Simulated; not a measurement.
# CaHBr (layers cut from the bulk crystal): band gap by G0W0 on PBEsol

Wanted: the fundamental gap of CaHBr (layers cut from the bulk crystal) with a many-body correction, and what it costs.

Program: an electronic-structure code. Level of theory: PBEsol, then G0W0 on it, plane waves, PAW. Results are calculated unless marked as measured.

### Step 1. Set-up

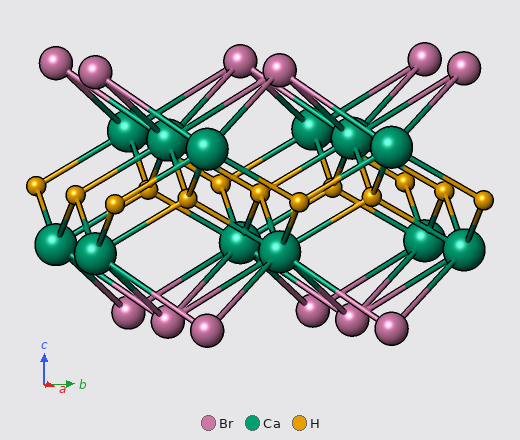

The cell as given, from the side, with the c axis up (bromine pink, calcium teal, hydrogen orange). 2×2×1 cells are drawn. Some periodic images of atoms are drawn too.

The cell holds 6 atoms: 2 Br, 2 Ca and 2 H. Cell: a = 3.858 Å, b = 3.858 Å, c = 37.600 Å, α = 90.0°, β = 90.0°, γ = 90.0°. It derives from CaHBr. Vacuum lies along c.

Structure file:

```cif
data_structure
_symmetry_space_group_name_H-M 'P 1'
_symmetry_Int_Tables_number 1
_cell_length_a 3.8580
_cell_length_b 3.8580
_cell_length_c 37.6000
_cell_angle_alpha 90.000
_cell_angle_beta 90.000
_cell_angle_gamma 90.000
_cell_volume 559.64
loop_
_atom_site_label
_atom_site_type_symbol
_atom_site_fract_x
_atom_site_fract_y
_atom_site_fract_z
_atom_site_occupancy
Br1 Br 0.00000 0.50000 0.43057 1
Ca2 Ca 0.50000 0.00000 0.47054 1
H3 H 0.50000 0.50000 0.50000 1
H4 H 0.00000 0.00000 0.50000 1
Ca5 Ca 0.00000 0.50000 0.52946 1
Br6 Br 0.50000 0.00000 0.56943 1
```

The start is a generated structure, not a measured one. At the settings of the band run the largest force is still 0.06 eV/Å. The Coulomb interaction is cut off across the vacuum.

### Step 2. Relaxing the structure

Gaps follow bond lengths, so the structure is brought to rest first.

This step: DFT, PBEsol-D3(BJ), plane waves, PAW; PAW set soft_1.

Input file input.yaml:

```yaml
crystal:
  lattice:
    - [3.858, 0.0, 0.0]
    - [0.0, 3.858, 0.0]
    - [0.0, 0.0, 37.6]
  atoms:
    - { symbol: Br, position: [0.0, 0.5, 0.4305683489] }
    - { symbol: Ca, position: [0.5, 0.0, 0.4705441511] }
    - { symbol: H, position: [0.5, 0.5, 0.5] }
    - { symbol: H, position: [0.0, 0.0, 0.5] }
    - { symbol: Ca, position: [0.0, 0.5, 0.5294558489] }
    - { symbol: Br, position: [0.5, 0.0, 0.5694316511] }
  periodic: [true, true, false]
kpoints:
  mp_grid: { grid: [6, 6, 1] }
hamiltonian:
  xc: pbesol
  dispersion: d3bj
  pseudopotentials: { kind: paw, paw: { folder: soft_1 }, xc_functional: pbe }
scf:
  occupations: { method: fermi_dirac, width: 0.02 }
relax:
  f_tol: 0.01
  max_steps: 100
  cell: {}
output:
  write_density: true
  write_potential: true
  elf: true
  volumetric_format: npy
```

Started as:

```bash
$ dft run input.yaml --threads 2 --pin off --max-ram 92160MiB --backend cuda --events-out ev --progress --plain --runs-dir out --devices 1 --max-vram 13GiB
```

Numbers of over 12 decimals in the logs are rounded to 6 here.

The program printed:

```text
GPUs: using 1 of 1 available (devices: 1).
Engine: dft, x86_64-unknown-linux-gnu
Pseudopotentials: kind: paw
Pseudopotential: Br, paw, valence charge 7, recommended cutoff 420 eV (normal), soft_1/Br.paw
Pseudopotential: Ca, paw, valence charge 10, recommended cutoff 420 eV (normal), soft_1/Ca.paw
Pseudopotential: H, paw, valence charge 1, recommended cutoff 420 eV (normal), soft_1/H.paw
Functional definition: PBEsol
  exchange = pbesol_x
  correlation = pbesol_c
device memory: the entry about to start is reckoned to put 2.2 GiB on a device that reports 49.9 GiB free (of which the cap on the GPU budget leaves the run 13.0 GiB)
GPU FFT provider: cuFFT
GPU libraries: cuBLAS 13.8.2, cuFFT 12.4.0, cuSOLVER 12.3.4
Crystal: 6 atoms, lattice volume = 559.645 Å³
Basis set: ecut = 420 eV, 11029 PW (Γ), exchange–correlation on 54×54×512 points (8 copies of the dense FFT grid, shifted against one another)
Bands: 24, of which v1, the nominal top of the filled ones, is band 18 counted from 1 (17 counted from 0)
Symmetry: 16 space group operations
Space group: P4/nmm (ITA 129), of the structure as read, at distance tolerance 8.2e-5 Å
k-points: 10 of 36
Non-local potential: Br, projectors of the file, l = 0: 2, l = 1: 2, l = 2: 2
Non-local potential: Ca, projectors of the file, l = 0: 3, l = 1: 2, l = 2: 2
Non-local potential: H, projectors of the file, l = 0: 2, l = 1: 1
PAW form: soft (Blöchl's): semilocal exchange-correlation on the pseudo side does not see the compensation charge
PAW frozen core: Br, regenerated for the run's functional, and the local potential with it (the file was generated under x = pbe(κ = 0.804, μ = 0.219515), c = pbe(β = 0.066725))
PAW frozen core: Ca, regenerated for the run's functional, and the local potential with it (the file was generated under x = pbe(κ = 0.804, μ = 0.219515), c = pbe(β = 0.066725))
PAW one-centre angular grid: Br, 110 points (default); XC on 64 Gauss nodes
PAW one-centre angular grid: Ca, 110 points (default); XC on 64 Gauss nodes
PAW one-centre angular grid: H, 110 points (default); XC on 64 Gauss nodes
Initial density: superposition of atomic densities (neutral atoms: chi_scale 0, normalization atom)
Initial wavefunctions: pseudopotential atomic-orbital guess
GPU buffer pool allocated for 186624 grid points (all kernels)
GPU transforms: local potential and band sums: pruned to the plane-wave sphere, on 25×25×250
Functional: x = pbesol(κ = 0.804, μ = 0.123457), c = pbesol(β = 0.046)
SCF iter   1: F=—  HF=-9101.759733 eV  |F-HF|=—  |Δ(HF+E_count)|=         —  Δρ=2.02e-2  dr2=3.95e0  ethr=3.10e-3  ⟨swp⟩=27.8  Hψ=3350  notcnv=0
preconditioner: auto → Resta (q_TF=auto, 1.727 Å⁻¹)  ε∞=1.6  [insulator: Δε(μ)=3.842 eV  Ē_g=8.889 eV  σ=0.020 eV  W_gap=1.00  n_scr=48 (ndim 8)  ℏωp=7.0 eV  f_vac=0.753  D(μ)=0.00/eV (n_scr^D=0)  ε∞_Penn≈1.6  vacuum switching on, ρ_ref=5.7e-3 e/Å³]
SCF iter   2: F=—  HF=-9100.671353 eV  |F-HF|=—  |Δ(HF+E_count)|=    1.09e0  Δρ=7.73e-3  dr2=4.97e-1  ethr=3.10e-3  ⟨swp⟩=3.9  Hψ=495  notcnv=0  defer=20
SCF iter   3: F=—  HF=-9100.567846 eV  |F-HF|=—  |Δ(HF+E_count)|=   1.04e-1  Δρ=2.59e-3  dr2=5.82e-2  ethr=1.38e-3  ⟨swp⟩=2.8  Hψ=470  notcnv=0  defer=20
SCF iter   4: F=—  HF=-9100.568339 eV  |F-HF|=—  |Δ(HF+E_count)|=   4.93e-4  Δρ=9.11e-4  dr2=3.03e-3  ethr=1.62e-4  ⟨swp⟩=3.7  Hψ=514  notcnv=0  defer=20
SCF iter   5: F=—  HF=-9100.571589 eV  |F-HF|=—  |Δ(HF+E_count)|=   3.25e-3  Δρ=1.69e-4  dr2=2.07e-4  ethr=8.41e-6  ⟨swp⟩=3.2  Hψ=579  notcnv=0  defer=20
SCF iter   6: F=—  HF=-9100.571644 eV  |F-HF|=—  |Δ(HF+E_count)|=   5.58e-5  Δρ=2.77e-5  dr2=5.13e-6  ethr=5.76e-7  ⟨swp⟩=2.6  Hψ=439  notcnv=0  defer=20
SCF iter   7: F=—  HF=-9100.571466 eV  |F-HF|=—  |Δ(HF+E_count)|=   1.79e-4  Δρ=9.12e-6  dr2=6.59e-7  ethr=1.43e-8  ⟨swp⟩=3.0  Hψ=469  notcnv=0  defer=20
SCF iter   8: F=-9100.571467 eV  HF=-9100.571467 eV  |F-HF|=1.75e-8  |Δ(HF+E_count)|=   8.08e-7  Δρ=1.87e-6  dr2=2.07e-8  ethr=2.78e-10  ⟨swp⟩=13.5  Hψ=2113  notcnv=0
SCF 1 converged in 8 iterations: F = -9100.571467 eV  dr2 = 2.07e-8
  greatest PAW one-centre occupation: 0.995 electrons in one spin orbital (limit 2), on the Ca atom at site 4 (counted from 0), in its partial waves of l = 0
relax step   1: F+E_penalty+E_count = -9100.57146676 eV  Δ(F+E_penalty+E_count) = +0.000e0 eV  max|allowed force component| = 1.044e0 eV/Å  Δτ_max = 0.0000 Å  P = -2.013 N/m  Ω = 559.645 Å³  fix = [c, alpha, beta]  reactions: c -0.000 N/m  (8 SCF iters, dr2 threshold 1.00e-7 eV, accepted)
[...]
relax step   2: F+E_penalty+E_count = -9100.73937816 eV  Δ(F+E_penalty+E_count) = -1.679e-1 eV  max|allowed force component| = 4.397e-1 eV/Å  Δτ_max = 0.1950 Å  P = -2.088 N/m  Ω = 555.445 Å³  energy of the carried Pulay correction = +1.480e-4 eV  fix = [c, alpha, beta]  reactions: c -0.000 N/m  (6 SCF iters, dr2 threshold 6.00e-7 eV, accepted)
[...]
relax step   3: F+E_penalty+E_count = -9100.80585309 eV  Δ(F+E_penalty+E_count) = -6.647e-2 eV  max|allowed force component| = 5.810e-2 eV/Å  Δτ_max = 0.0468 Å  P = -1.346 N/m  Ω = 542.204 Å³  energy of the carried Pulay correction = +6.221e-4 eV  fix = [c, alpha, beta]  reactions: c -0.000 N/m  (5 SCF iters, dr2 threshold 6.00e-7 eV, accepted)
[...]
relax step   4: F+E_penalty+E_count = -9100.82763950 eV  Δ(F+E_penalty+E_count) = -2.179e-2 eV  max|allowed force component| = 4.870e-2 eV/Å  Δτ_max = 0.0494 Å  P = -0.139 N/m  Ω = 524.378 Å³  energy of the carried Pulay correction = +1.279e-3 eV  fix = [c, alpha, beta]  reactions: c -0.000 N/m  (5 SCF iters, dr2 threshold 6.00e-7 eV, accepted)
[...]
relax step   5: F+E_penalty+E_count = -9100.82818750 eV  Δ(F+E_penalty+E_count) = -5.480e-4 eV  max|allowed force component| = 5.739e-3 eV/Å  Δτ_max = 0.0060 Å  P = -0.018 N/m  Ω = 523.048 Å³  energy of the carried Pulay correction = +1.329e-3 eV  fix = [c, alpha, beta]  reactions: c -0.000 N/m  (5 SCF iters, dr2 threshold 1.48e-7 eV, accepted)
[...]
relax step   6: F+E_penalty+E_count = -9100.82706393 eV  Δ(F+E_penalty+E_count) = +1.124e-3 eV  max|allowed force component| = 5.680e-3 eV/Å  Δτ_max = 0.0000 Å  P = -0.024 N/m  Ω = 523.048 Å³  fix = [c, alpha, beta]  reactions: c -0.000 N/m  stress off target by 2.43e-2 N/m on what of the cell is left free  SCF on the basis re-selected at this cell (its energy is not comparable with the rows above)  (5 SCF iters)
basis re-selected at this cell: Δ(F+E_penalty+E_count) = +1.124e-3 eV, ΔP = -0.007 N/m vs the last step (what re-selecting the basis moved, of the pressure what is left beyond the Pulay correction that the steps carried, after the strain that the cell walked since its last selection, with what the two solves' SCF thresholds leave and, on support functions, any second-order correction that the steps lacked; it is no measure of the basis error at this ecutwfc). The dense FFT grid was sized anew with the basis: this SCF ran on 25×25×256 points, the steps before it on 27×27×256, so part of this shift can come from that change (see relax.cell in the input reference). [rest of the remark cut]
SCF converged after 5 iterations
Free energy (F): -9100.827064 eV
Harris-Foulkes:  -9100.827064 eV  (|F-HF|=7.09e-11)
Internal energy: -9100.827064 eV  (E = F + TS)
E sigma→0 (E₀):  -9100.827064 eV
Fermi energy:    -4.727432 eV
--- Per-component energies (eV) ---
  E_band       = -708.364787
  E_kinetic    = 802.097625
  E_local      = -61999.326294  (includes V_loc(G=0)·N_el)
  E_nonlocal   = 286.895370
  E_hartree    = 30459.805657
  E_xc         = -663.480514
  E_vxc        = -560.766453  (∫ρ·V_xc dr)
  E_paw        = -6226.256356  (= ΣΔE_a)
  E_vpaw       = -156.874202  (= ΣTr[D̂ρ^β])
  E_aug_tail   = -0.001873  (compensation charges beyond the density's cutoff)
  E_ewald      = 28239.937180
  E_disp       = -0.919990  (pairwise vdW)
  E_core_change = 0.422131  (= ΣΔE_core)
  E_smearing   = -0.000000  (= −TS)
  E_closure    = 0.000000  (closes the sum)
  Σ components = -9100.827064   (vs F -9100.827064, Δ=0.00e0)
--- Forces (eV/Å), atoms counted from 1 ---
  atom   1  Br    -0.00000000     0.00000000     0.00568017
  atom   2  Ca    -0.00000000    -0.00000000    -0.00201772
  atom   3  H      0.00000000    -0.00000000    -0.00000000
  atom   4  H     -0.00000000     0.00000000     0.00000000
  atom   5  Ca     0.00000000     0.00000000     0.00201772
  atom   6  Br     0.00000000    -0.00000000    -0.00568017
  max |Σ_I F_I| component: 8.67e-19 eV/Å
--- 2D stress c σ (N/m, compression-positive) ---
       -0.024283      -0.000000       0.000000
       -0.000000      -0.024283       0.000000
        0.000000       0.000000      -0.000000
  P = ½ c Tr σ = -0.0243 N/m
--- Band table (eV; the first three rows and the last of 10) ---
  k-point 0: bands = [... 14 lower, -7.5238, -7.5238, -7.2862, -6.7739, -2.6971, -1.9634 (-1.9634°), -1.3211, -1.1284, ... 2 higher]
  k-point 1: bands = [... 14 lower, -7.5327, -7.5124, -7.1387, -6.7976, -2.2915, -1.9247, -1.5804 (-1.5804°), -1.3129 (-1.3129°), ... 2 higher]
  k-point 2: bands = [... 14 lower, -7.5193, -7.4994, -7.1388, -7.1348, -2.1465, -1.9412, -1.3954, -0.9661, ... 2 higher]
  k-point 9: bands = [... 14 lower, -8.1685, -8.1685, -7.6923, -7.6923, -2.1715, -2.1715, -0.4719, -0.4719, ... 2 higher]
  ° read free of the cell's end (the report's vacuum.weakly_bound_levels)
--- Relaxed structure (5 steps of the walk, 5 accepted, 1 SCFs on fresh bases) ---
  F+E_penalty+E_count = -9100.82706393 eV   max|allowed force component| = 5.680e-3 eV/Å   (the final SCF, on the basis selected at the relaxed cell)
  cell:  # Å, volume = 523.0478 Å³
    - [3.729724, 0, 0]
    - [0, 3.729724, 0]
    - [0, 0, 37.6]
  atoms:
    - { symbol: Br, position: [0, 0.500000, 0.430257] }
    - { symbol: Ca, position: [0.500000, 0, 0.466034] }
    - { symbol: H, position: [0.500000, 0.500000, 0.5] }
    - { symbol: H, position: [0, 0, 0.5] }
    - { symbol: Ca, position: [0, 0.500000, 0.533966] }
    - { symbol: Br, position: [0.500000, 0, 0.569743] }
```

Elapsed: 14 s, on 1 × NVIDIA H100 80GB HBM3 (shared by 6 runs) with 2 threads of AMD EPYC 7R13 (Zen 3), shared host; peak memory 1 GiB.

Relaxation path:

```tsv
step	energy less that of the first step (eV)	largest force component (eV/Å)	volume (Å³)
1	0.0000	1.0442	559.64
2	-0.1679	0.4397	555.45
3	-0.2344	0.0581	542.20
4	-0.2562	0.0487	524.38
5	-0.2567	0.0057	523.05
6*	-0.2556	0.0057	523.05
```

Relaxation steps marked * repeat the geometry before them on a plane-wave basis chosen anew for their cell, so energy and pressure can jump there.

Forces are held to the 16 operations that the run works with; a distortion that breaks them can't arise in this run.

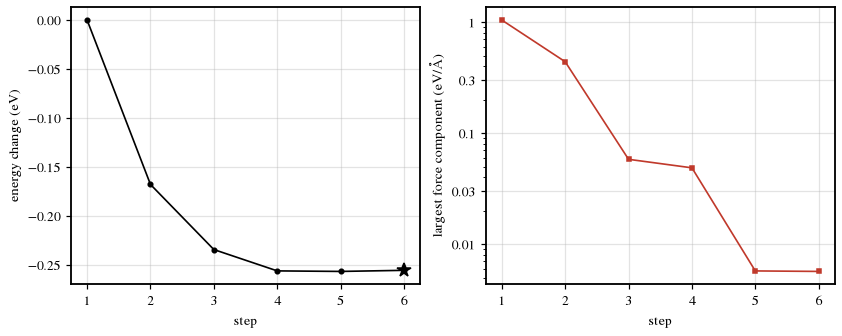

Energy and largest force along the relaxation. Stars mark steps on a basis chosen anew.

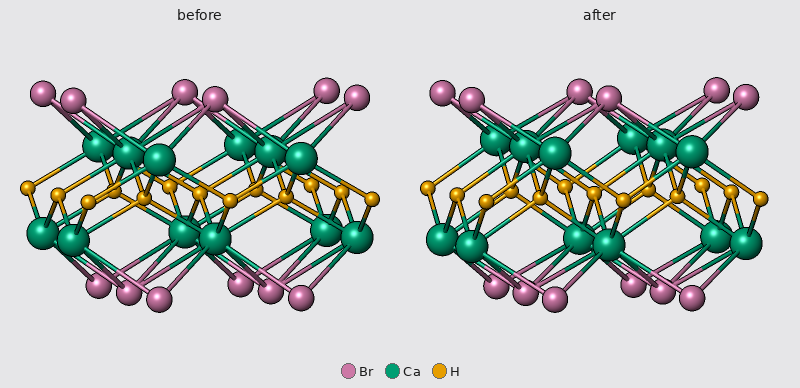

The structure before and after the relaxation, drawn at the same scale.

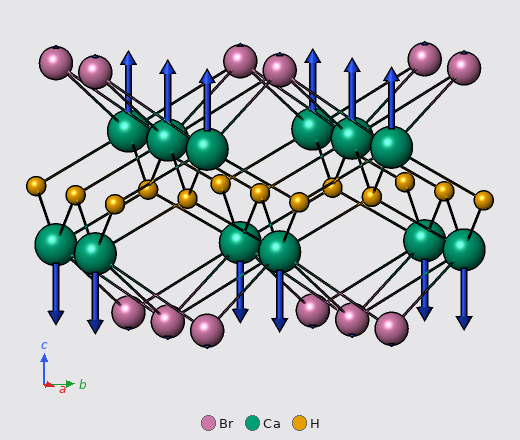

Displacements in the relaxation, exaggerated, measured against the changing cell; the longest in the cell stands for 0.17 Å. 2×2×1 cells are drawn. Some periodic images of atoms are drawn too.

```tsv
cell as run	before	after	change
a (Å)	3.858	3.730	-3.3 %
b (Å)	3.858	3.730	-3.3 %
```

The atoms that moved most (Å, along periodic axes as changes of fractional coordinates times the final cell, across vacuum about the mean position):

```tsv
atom	dx	dy	dz	length
Ca5	0.000	0.000	0.170	0.170
Ca2	0.000	0.000	-0.170	0.170
Br6	0.000	0.000	0.012	0.012
Br1	0.000	0.000	-0.012	0.012
```

The relaxed structure:

```cif
data_structure
_symmetry_space_group_name_H-M 'P 1'
_symmetry_Int_Tables_number 1
_cell_length_a 3.7297
_cell_length_b 3.7297
_cell_length_c 37.6000
_cell_angle_alpha 90.000
_cell_angle_beta 90.000
_cell_angle_gamma 90.000
_cell_volume 523.05
loop_
_atom_site_label
_atom_site_type_symbol
_atom_site_fract_x
_atom_site_fract_y
_atom_site_fract_z
_atom_site_occupancy
Br1 Br 0.00000 0.50000 0.43026 1
Ca2 Ca 0.50000 0.00000 0.46603 1
H3 H 0.50000 0.50000 0.50000 1
H4 H 0.00000 0.00000 0.50000 1
Ca5 Ca 0.00000 0.50000 0.53397 1
Br6 Br 0.50000 0.00000 0.56974 1
```

(Part 1 of 2 ends here.)

[Paths, hosts, dates, memory and timing lines, banners, echoed tables and standing remarks are left out of the program output.]

[Logs are printed without paths, hosts, clocks, repeated set-up lines and the standing remarks that a program may print on its own settings, such as how far it seeks lower states.]

[Runs of the session that timed out or met a known fault of the program may be left out.]

[Cells called generated may have been cut or substituted from an entry of the Crystallography Open Database or the Materials Project.]

[Hosts, paths, dates, database ids (printed as entryN), source tags and the programs' standing remarks are cut or masked in the printed files.]
